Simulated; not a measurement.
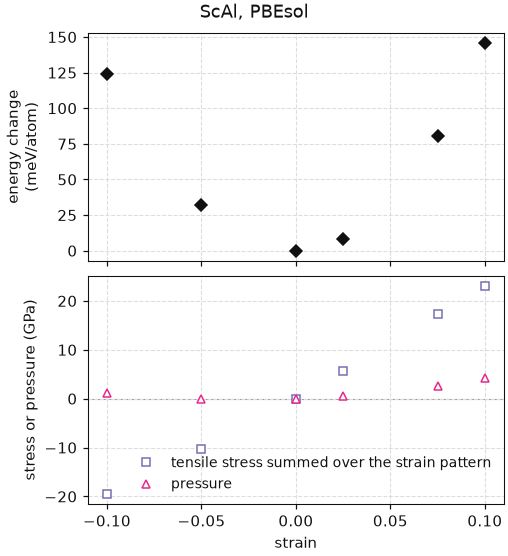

Method: homogeneous strain of a crystal along one Voigt pattern with engineering shear, fractional coordinates fixed, by plane-wave density functional theory with PAW datasets, free energies less that of the undisturbed cell, pressure positive in compression; scalar-relativistic. Level: PBEsol, no spin polarisation.

wave cutoff 420 eV; k mesh 16×16×12; occupations Gaussian; smearing width 0.15 eV; k shift (0, 0, 0) (mesh steps); start relaxed; strain pattern (1, -1, 0, 0, 0, 0) (xx yy zz yz xz xy with engineering shear).

The given structure:
```
CELL_PARAMETERS angstrom
1.64536 -5.50863 0.00000
1.64536 5.50863 0.00000
0.00000 0.00000 4.33681
ATOMIC_POSITIONS crystal
Sc 0.83726 0.16274 0.25000
Sc 0.16274 0.83726 0.75000
Al 0.56960 0.43040 0.25000
Al 0.43040 0.56960 0.75000
```

Energy change, tensile stress summed over the strain pattern and pressure against strain for ScAl, space group Cmcm (No. 63).

The energy rises on both sides of the starting structure, which is therefore a minimum along this path. The energy change is 124 meV/atom at strain −0.100 and 146 meV/atom at 0.100; the lowest computed point is at strain 0.000 (0 meV/atom), and no other minimum shows among the points. The tensile stress summed over the strain pattern rises from −19.4 GPa at strain −0.100 to 23.1 GPa at 0.100, and changes sign near 0.000. The pressure goes from 1.173 GPa at strain −0.100 to 4.305 GPa at 0.100, not monotonically, with a low of −0.051 GPa at −0.050.

Cost: 6 of the runs behind this (PBEsol single point; inputs of 4 atoms) took 11 to 72 s of wall time each (median 69 s), on 1 to 2 threads of Intel Xeon 6975P-C (Granite Rapids) or Intel Xeon at 2.5 GHz (Skylake/Cascade Lake). Launch command of the longest: `dft run input.yaml --threads 1 --pin off --max-ram 2560MiB --backend cpu --events-out ev --progress --plain --runs-dir out`. The hosts were shared, so the times are rough. The program was a development build.
